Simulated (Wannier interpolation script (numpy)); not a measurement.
# How RhPt turns charge current into spin current

RhPt, trigonal, space group R3̄m (No. 166), a = 2.741 Å and c = 13.429 Å. The sum runs over 54 × 54 × 54 k-points of a Wannier model, built from a PBEsol run with spin–orbit coupling in the unnamed code on 6 × 6 × 6 points, with Fermi occupations at 300 K. The component σ^z_xy gives the flow along x of spin along z when the field points along y; the unit is (ħ/e) S/cm, and numbers given in ħ/2e are twice as large. Here x lies along a and z along c.

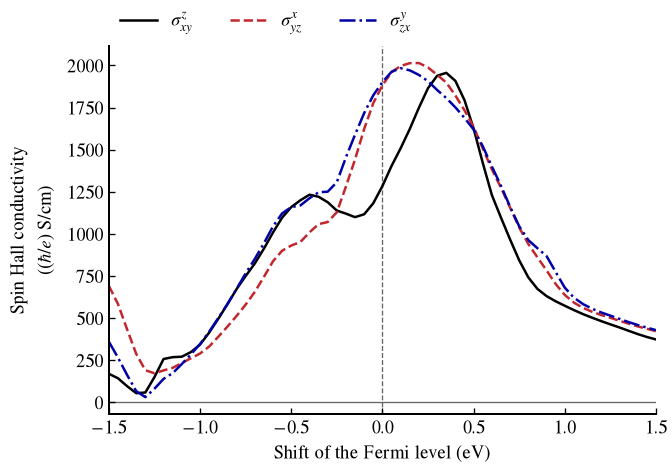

At the Fermi level the component σ^z_xy is 1280 (ħ/e) S/cm. It is sensitive to the filling: within 0.1 eV to either side it ranges from 1120 to 1510 (ħ/e) S/cm. σ^z_xy keeps its sign over the range shown. σ^z_xy lies farthest from zero at +0.35 eV, with 1960 (ħ/e) S/cm. Other potentials or Wannier functions can move such values by a tenth or more. The other components shown are σ^x_yz = 1880 and σ^y_zx = 1900 (ħ/e) S/cm at the Fermi level, so the response depends on how spin and current lie to the crystal axes. Moving along the axis means filling or emptying the same bands, so it only hints at what an alloy would do. Impurity scattering (skew scattering, side jump) isn't included. Whether RhPt takes this structure at room conditions isn't tested here.

Values given without a source come from calculations.

Run time: 67 s on 4 threads of Intel Xeon Platinum 8488C (Sapphire Rapids), shared host (Wannier interpolation script, sums over meshes up to 54×54×54, PBEsol, spin-orbit, PtRh, 2 atoms, k-mesh 6×6×6, cutoff 420 eV). The earlier runs whose files it reads are not counted.
